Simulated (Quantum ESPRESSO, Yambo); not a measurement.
# SnTe (Fm-3m): G0W0 with Yambo, start to end, part 3 of 3

How does a plane-wave GW calculation on SnTe (Fm-3m) run from the first input to the gap?

Quantum ESPRESSO 7.5 and Yambo 5.3.0; PBE and many-body steps on it, plane waves. Known limits of the many-body steps: not at the basis limit; model gap, bands may invert with spin-orbit coupling; no spin-orbit coupling; coarse k mesh.

So far. Step 3 (Bands along the symmetry lines): The gap is 0.093 eV, as in the run before at this level. Step 4 (Empty states on the mesh, 4×4×4 mesh, 115 bands): On this mesh the gap is 0.093 eV.

The database entry behind the starting cell differs from later determinations by our own check (about 0.3 % short), so it need not match the best structure at ambient conditions.

## (6) Screening and self-energy, 4×4×4 mesh, 115 bands, screening to 149.7 eV

Now the one-shot GW correction: screening in the RPA, then the self-energy of the levels asked for.

This step: G0W0 on PBE, plane waves, norm-conserving pseudopotentials.

gw1.in reads:

```
HF_and_locXC
gw0
dyson
ppa
em1d
rim_cut
RandQpts= 1000000
RandGvec= 1 RL
EXXRLvcs= 88 Ry
VXCRLvcs= 352 Ry
Chimod= "HARTREE"
% BndsRnXp
 1 | 115 |
%
NGsBlkXp= 11 Ry
% LongDrXp
 1 | 1 | 1 |
%
% GbndRnge
 1 | 115 |
%
DysSolver= "n"
ExtendOut
PPAPntXp= 27.21138 eV
% QPkrange
 3 | 3 | 22 | 25 |
 1 | 1 | 22 | 25 |
%
```

Launch:

```bash
OMP_NUM_THREADS=1 mpirun -n 4 yambo -F gw1.in -J gw1 -C gw1 > gw1.log
```

The program printed:

```text
 Yambo, version 5.3.0

 [02] CORE Variables Setup
 =========================

  [... cell, symmetries and grids as in the set-up ...]

  [02.05] Energies & Occupations
  ==============================

  [X] === General ===
  [X] Electronic Temperature                        :  0.000000  0.000000 [eV K]
  [X] Bosonic    Temperature                        :  0.000000  0.000000 [eV K]
  [X] Finite Temperature mode                       : no
  [X] El. density                                   :  0.73527E+24 [cm-3]
  [X] Fermi Level                                   :  11.48335 [eV]

  [X] === Gaps and Widths ===
  [X] Conduction Band Min                           :  0.093469 [eV]
  [X] Valence Band Max                              :  0.000000 [eV]
  [X] Filled Bands                                  :  23
  [X] Empty Bands                                   :   24  115
  [X] Direct Gap                                    :  0.093469 [eV]
  [X] Direct Gap localized at k                     :  3
  [X] Indirect Gap                                  :  0.093469 [eV]
  [X] Indirect Gap between kpts                     :  3  3
  [X] Last valence band width                       :  3.754438 [eV]
  [X] 1st conduction band width                     :  3.246796 [eV]

 [03] Transferred momenta grid and indexing
 ==========================================

 IBZ Q-points                                      :   8
 BZ  Q-points                                      :   64

 K/Q-points units:
 rlu = crystal or reduced units; cc = cartesian coordinates; iku = interal k-units

 Q [1]          [rlu]:  0.000000  0.000000  0.000000
 Q [2]          [rlu]:  0.78548E-18  0.78548E-18  0.25000
 Q [3]          [rlu]: -0.15710E-17 -0.15710E-17 -0.50000
 Q [4]          [rlu]: -0.24960E-17  0.25000      0.25000
 Q [5]          [rlu]:  0.73881E-16  0.25000      0.50000
 Q [6]          [rlu]: -0.15710E-17  0.25000     -0.25000
 Q [7]          [rlu]:  0.49919E-17 -0.50000     -0.50000
 Q [8]          [rlu]:  0.250000 -0.500000 -0.250000

 [04] Coloumb potential Random Integration (RIM)
 ===============================================

  [04.01] RIM initialization
  ==========================

  * Diagonal components only detected *

  8 x (sBL volume)        :  0.073441 [a.u.]
  sBZ random points       :  1000000
  Points outside the sBZ  :   7999624
  RL volume               :  0.587530 [a.u.]
  Integrated volume       :  0.587557 [a.u.]

  [04.02] RIM integrals
  =====================

  Gamma point sphere radius             :  0.075962 [a.u.]
  Points outside the sphere             :   799635
  [Int_sBZ(q=0) 1/q^2]*(Vol_sBZ)^(-1/3) =:  7.763403
                                 should be <:  7.795600

  Summary of Coulomb integrals for non-metallic bands |Q|[au] RIM/Bare

  Q [1] 0.100000E-4 0.995870 * Q [2] 0.228467 1.064105
  Q [4] 0.263811 1.062849 * Q [6] 0.373085 1.025499
  Q [5] 0.437481 1.018739 * Q [3] 0.456934 1.016476
  Q [7] 0.527622 1.013477 * Q [8] 0.589900 1.010478

 [05] Dipoles
 ============

  [05.01] Setup: observables and procedures
  =========================================

 [06] Dynamic Dielectric Matrix (PPA)
 ====================================

 [WR./gw1//ndb.pp]---------------------------------------------------------------
  Brillouin Zone Q/K grids (IBZ/BZ)                :    8   64    8   64
  RL vectors                                       :   7119 [WF]
  Coulomb cutoff potential                         : none
  Electronic Temperature                           :  0.000000 [K]
  Bosonic    Temperature                           :  0.000000 [K]
  PPA    diel. fun.  energies                      : Perdew, Burke & Ernzerhof(X)+Perdew, Burke & Ernzerhof(C)
  wavefunctions                                    : Perdew, Burke & Ernzerhof(X)+Perdew, Burke & Ernzerhof(C)
  Global Gauge                                     : length
  X matrix size                                    :  283
  X band range                                     :    1  115
  X e/h energy range                               : -1.000000 -1.000000 [eV]
  X Time ordering                                  : R
  X Hxc Kernel                                     : HARTREE
  X Drude frequency                                :  0.000000  0.000000
  X poles                                          :  100.0000 [o/o]
  RL vectors in the sum                            :   7119
  [r,Vnl] included                                 : yes
  Field direction                                  :  0.577350E-5  0.577350E-5  0.577350E-5
  BZ energy Double Grid                            : no
  BZ energy DbGd points                            : 0
  BZ Q point size factor                           : -1.000000
  X Optical Averaged directions                    : none

 [07] Local Exchange-Correlation + Non-Local Fock
 ================================================

 [VXC] Plane waves :   47183
 [EXS] Plane waves :   5985

 QP @ state[ 1 ] K range:  1  1
 QP @ state[ 1 ] b range:  22  25
 QP @ state[ 2 ] K range:  3  3
 QP @ state[ 2 ] b range:  22  25

 [xc] Functional : Perdew, Burke & Ernzerhof(X)+Perdew, Burke & Ernzerhof(C)
 [xc] LIBXC used to calculate xc functional
  PP Number of Atomic Species                      :  2
  NLCC RL compoments                               :   47183
  PP Number of Atomic Species                      :  2
  NLCC RL compoments                               :   47183

 [xc] E_xc :  -38.22812 [Ha]
      E_xc :  -76.45624 [Ry]

  Local XC kind (lXC) : Perdew, Burke & Ernzerhof(X)+Perdew, Burke & Ernzerhof(C)
  Non-Local XC kind (nlXC) : Hartree-Fock

  Corrections @ K [1] :  [eV]
 <22|nlXC|22> = -14.28394 -0.10358E-16 <22|lXC|22> = -12.44775  0.000000
 <23|nlXC|23> = -14.28384  0.51805E-17 <23|lXC|23> = -12.44776  0.37763E-15
 <24|nlXC|24> = -7.134390  0.14839E-17 <24|lXC|24> = -11.81317  0.000000
 <25|nlXC|25> = -7.134211  0.21447E-18 <25|lXC|25> = -11.81317  0.000000

  Corrections @ K [3] :  [eV]
 <22|nlXC|22> = -14.32089 -0.95075E-17 <22|lXC|22> = -12.65401  0.000000
 <23|nlXC|23> = -9.797146 -0.32823E-17 <23|lXC|23> = -10.69262  0.000000
 <24|nlXC|24> = -10.78871  0.11949E-16 <24|lXC|24> = -13.05654  0.000000
 <25|nlXC|25> = -7.839866  0.43831E-17 <25|lXC|25> = -10.89100  0.000000

 [08] Dyson equation: Newton solver
 ==================================

  [08.01] G0W0 (W PPA)
  ====================

  [  GW  ] Bands range     :    1  115
  [GW/PPA] G damping       :  0.100000 [eV]

  QP @ state[ 1 ] K range:  1  1
  QP @ state[ 1 ] b range:  22  25
  QP @ state[ 2 ] K range:  3  3
  QP @ state[ 2 ] b range:  22  25

   Sc/G bands                                       :    1  115
   Sc/G damping                                     :  0.100000 ev
   Sc bands terminator                              : no
   Sx RL components                                 :   5985

   QP @ state[ 1 ] K range                          :  1  1
   QP @ state[ 1 ] b range                          :  22  25
   QP @ state[ 2 ] K range                          :  3  3
   QP @ state[ 2 ] b range                          :  22  25
   GF energies kind                                 : Perdew, Burke & Ernzerhof(X)+Perdew, Burke & Ernzerhof(C)
   GF WF`s kind                                     : Perdew, Burke & Ernzerhof(X)+Perdew, Burke & Ernzerhof(C)
   Xs energies kind                                 : Perdew, Burke & Ernzerhof(X)+Perdew, Burke & Ernzerhof(C)
   Xs WF`s kind                                     : Perdew, Burke & Ernzerhof(X)+Perdew, Burke & Ernzerhof(C)

 [11] Game Over & Game summary
```

This step gave:

```
G0W0 gap on the points computed              : 0.1997 eV
starting gap on the mesh                     : 0.09347 eV
k of the valence top                         : 0, 0, -0.5
k of the conduction bottom                   : 0, 0, -0.5
least direct G0W0 gap on the computed points : 0.1997 eV
Z at the valence top                         : 0.7920
Z at the conduction bottom                   : 0.7863
```

The gap on the mesh goes from 0.09 eV to 0.20 eV, a correction of +0.11 eV.

Limits: finite bands, cutoff and mesh; model gap, bands may invert with spin-orbit coupling; no spin-orbit coupling; coarse k mesh. v1 is the top filled band, c1 the lowest empty one. The levels before and after the correction (eV, zero at the valence-band top of each column):

```csv
,conduction bottom,valence top
Kohn-Sham,0.09,0.00
G0W0,0.20,0.00
```

```csv
,level,energy (eV)
Kohn-Sham,(0 0 -0.5) v2,-1.821
Kohn-Sham,(0 0 -0.5) v1,0.000
Kohn-Sham,(0 0 -0.5) c1,0.093
Kohn-Sham,(0 0 -0.5) c2,0.357
G0W0,(0 0 -0.5) v2,-1.977
G0W0,(0 0 -0.5) v1,0.000
G0W0,(0 0 -0.5) c1,0.200
G0W0,(0 0 -0.5) c2,0.339
```

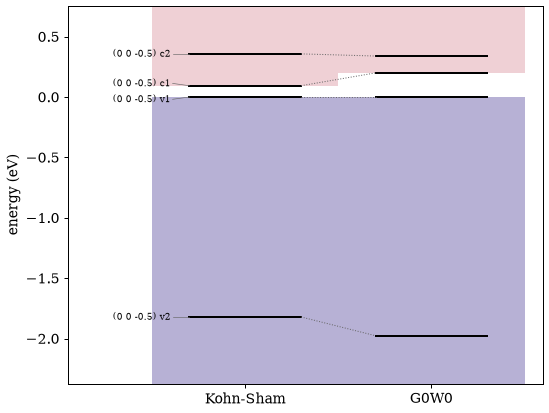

Levels before and after the correction. Shaded: valence and conduction bands.

## (7) Where the time went

Times are wall times on the hardware named with each run, good to a factor of about two.

```
                          step     time  memory (GiB)
                  ground state     17 s          0.39
bands along the symmetry lines     10 s          0.31
      empty states on the mesh     14 s           0.5
```

## (8) Summary of results

* PBE gap: 0.09 eV, direct
* G0W0 gap on the mesh: 0.20 eV
* GW settings: 4×4×4 mesh, 115 bands, screening to 149.7 eV, Godby-Needs plasmon pole
* known limits: not at the basis limit; model gap, bands may invert with spin-orbit coupling; no spin-orbit coupling; coarse k mesh

G0W0 moves the gap on the mesh from 0.09 eV to 0.20 eV (+0.11 eV), with Z of 0.79 and 0.79 at the edges. Only 2 of the mesh's irreducible points were corrected, so a valley elsewhere could overtake. The dearest step here is «screening and self-energy». Bands and cutoff are finite, so the gap is not at the basis limit. The miss can reach some tenths of an eV and take either sign; the mesh is an error of its own. In the G0W0 run levels were corrected at 2 k points alone, so a gap called «on the mesh» is the least over those, and an edge elsewhere would be missed. The 4×4×4 mesh is coarse for this cell, which bears on the long-range parts of exchange and screening. With atoms this heavy and so narrow a gap, spin-orbit coupling can invert the bands. These scalar-relativistic gaps are then model values, not to be set against experiment, and a spin-orbit change taken from DFT can't simply be added.

[Paths, hosts, dates, memory and timing lines, banners, echoed tables and standing remarks are left out of the program output.]

[Logs are printed without paths, hosts, clocks, repeated set-up lines and the standing remarks that a program may print on its own settings, such as how far it seeks lower states.]

[Runs of the session that timed out or met a known fault of the program may be left out.]

[Hosts, paths, dates, database ids (printed as entryN), source tags and the programs' standing remarks are cut or masked in the printed files.]
